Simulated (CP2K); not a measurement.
**BePd: 6 runs along one coordinate**

System: BePd (Pm-3m, 2 atoms in the cell).
Method: Kohn-Sham DFT of a periodic cell, PBE, GTH-PBE with UZH-TZVP basis, no spin polarisation (CP2K 2026.2).

The 6 runs differ only in the geometry, by an even scaling of the cell at fixed fractional positions. The structure derives from an entry of the Crystallography Open Database.

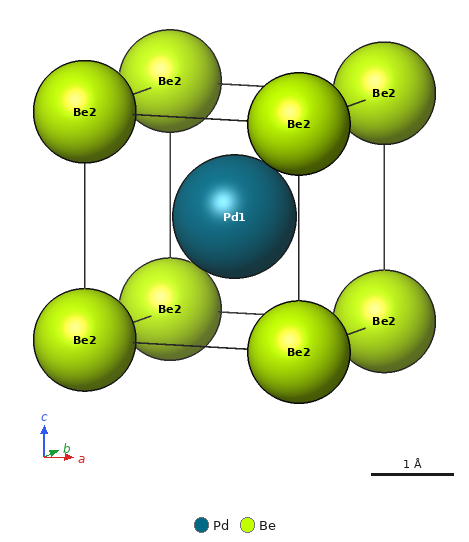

Figure 1. The structure of run 4 (spheres-only view of the cell of the calculation, seen slightly off an axis; atoms are numbered from 1 in the order of the input).

**Input of run 4**
```
&GLOBAL
  PROJECT bepd_eos
  RUN_TYPE ENERGY_FORCE
  PRINT_LEVEL LOW
&END GLOBAL
&FORCE_EVAL
  METHOD QS
  STRESS_TENSOR ANALYTICAL
  &DFT
    BASIS_SET_FILE_NAME BASIS_MOLOPT_UZH
    POTENTIAL_FILE_NAME POTENTIAL_UZH
    WFN_RESTART_FILE_NAME previous-RESTART.kp
    &MGRID
      CUTOFF 850
      REL_CUTOFF 60
      NGRIDS 5
    &END MGRID
    &QS
      METHOD GPW
      EPS_DEFAULT 1.0E-10
    &END QS
    &KPOINTS
      SCHEME MONKHORST-PACK 9 9 9
      GAMMA_CENTERED T
      SYMMETRY T
      SYMMETRY_BACKEND SPGLIB
    &END KPOINTS
    &SCF
      SCF_GUESS RESTART
      EPS_SCF 1.0E-6
      MAX_SCF 100
      ADDED_MOS 13
      CHOLESKY OFF
      EPS_EIGVAL 1.0E-7
      &DIAGONALIZATION ON
        ALGORITHM STANDARD
      &END DIAGONALIZATION
      &MIXING ON
        METHOD BROYDEN_MIXING
        ALPHA 0.4
        BETA 1.5
        NBUFFER 8
      &END MIXING
      &SMEAR ON
        METHOD FERMI_DIRAC
        ELECTRONIC_TEMPERATURE [K] 580.226
      &END SMEAR
    &END SCF
    &XC
      &XC_FUNCTIONAL PBE
      &END XC_FUNCTIONAL
    &END XC
    &PRINT
      &KPOINTS ON
      &END KPOINTS
      &MULLIKEN ON
      &END MULLIKEN
      &MO ON
        ENERGIES T
        OCCUPATION_NUMBERS T
        &EACH
          QS_SCF 0
        &END EACH
        ADD_LAST NUMERIC
      &END MO
    &END PRINT
  &END DFT
  &SUBSYS
    &CELL
      A 2.8316296820 0.0000000000 0.0000000000
      B 0.0000000000 2.8316296820 0.0000000000
      C 0.0000000000 0.0000000000 2.8316296820
      PERIODIC XYZ
    &END CELL
    &COORD
      SCALED
      Pd  0.5000000000 0.5000000000 0.5000000000
      Be  0.0000000000 0.0000000000 0.0000000000
    &END COORD
    &KIND Pd
      BASIS_SET TZVP-MOLOPT-PBE-GTH-q18
      POTENTIAL GTH-PBE-q18
    &END KIND
    &KIND Be
      BASIS_SET TZVP-MOLOPT-PBE-GTH-q4
      POTENTIAL GTH-PBE-q4
    &END KIND
    &PRINT
      &ATOMIC_COORDINATES ON
      &END ATOMIC_COORDINATES
      &CELL ON
      &END CELL
    &END PRINT
  &END SUBSYS
  &PRINT
    &FORCES ON
    &END FORCES
    &STRESS_TENSOR ON
    &END STRESS_TENSOR
  &END PRINT
&END FORCE_EVAL
```

Command:
```bash
OMP_NUM_THREADS=1 cp2k.psmp -i bepd_eos.inp -o bepd_eos.out
```

Lattice vectors (Å) and fractional positions of run 4:
```
   2.831630    0.000000    0.000000
   0.000000    2.831630    0.000000
   0.000000    0.000000    2.831630
Pd  0.500000  0.500000  0.500000
Be  0.000000  0.000000  0.000000
```

Run 2 differs from it as follows:
```diff
-      A 2.8316296820 0.0000000000 0.0000000000
-      B 0.0000000000 2.8316296820 0.0000000000
-      C 0.0000000000 0.0000000000 2.8316296820
+      A 2.7749818260 0.0000000000 0.0000000000
+      B 0.0000000000 2.7749818260 0.0000000000
+      C 0.0000000000 0.0000000000 2.7749818260
```

**Results, with one run withheld**

```csv
run,volume per atom (Å³),"free energy per atom, from the lowest run given (meV)",pressure (GPa)
1,10.462,57.93,19.81
2,10.684,?,?
3,10.907,17.00,10.01
4,11.352,0.56,2.11
5,11.575,0.00,−1.24
6,11.797,3.85,−4.25
```

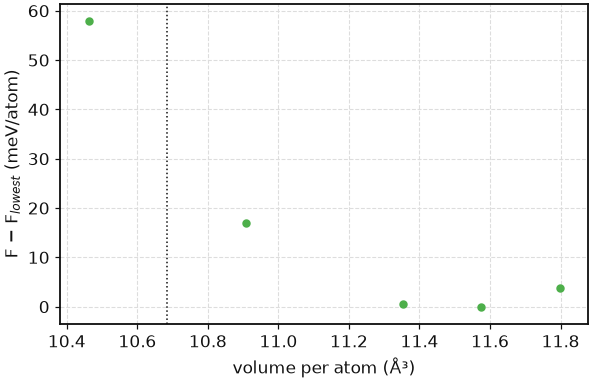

Figure 2. Free energy per atom of the runs given; the dotted line marks run 2.

Fit the runs given and predict run 2.

A cubic polynomial in V^(−2/3) (the Birch–Murnaghan form), fitted to the 5 runs given, misses them by under 0.01 meV per atom. With x = V^(−2/3) − 0.19975 Å⁻², it reads F = 3.7011 + 2414 x + 3.6251e+05 x² + 4.9132e+05 x³ (meV per atom). At run 2 it gives 34.11 meV per atom, and the run itself gives 34.06. The slope of the fit gives a pressure −dF/dV of 14.66 GPa there, and the run prints 14.64 GPa. The fit has its minimum at 11.489 Å³ per atom, where V d²F/dV² gives 171 GPa: the bulk modulus at this level, since symmetry fixes the shape and the positions.

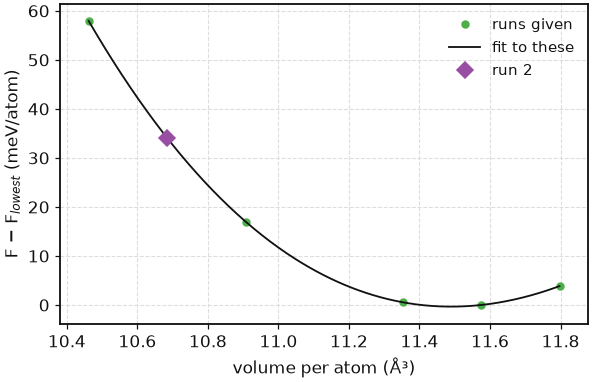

Figure 3. The fit and the withheld run.

**Some lines of the output (run 2)**
```
[...]
 CELL_REF| Volume [angstrom^3]:                                        21.368815
                        Smear method:                                FERMI_DIRAC
  Step     Update method      Time    Convergence         Total energy    Change
  Fermi energy:                                                 0.52776789139450
  Total energy:                                              -141.35894613614644
  Total energy (extrapolated to T->0):                       -141.35881568838238
 MO| E(Fermi):            0.527768 a.u.         14.361295 eV
 MO| Band gap:            0.059708 a.u.          1.624725 eV
 MO| Band gap:            0.076266 a.u.          2.075305 eV
 MO| Band gap:            0.093952 a.u.          2.556571 eV
 MO| Band gap:            0.097167 a.u.          2.644061 eV
 MO| Band gap:            0.109736 a.u.          2.986059 eV
 MO| Band gap:            0.105553 a.u.          2.872238 eV
 MO| Band gap:            0.096272 a.u.          2.619695 eV
```

Cost: 6 timed runs behind this (PBE single point; inputs of 2 atoms) took 35 to 53 s of wall time each (median 48 s), on one thread of AMD EPYC 9R14 (Zen 4). The hosts were shared with other jobs.
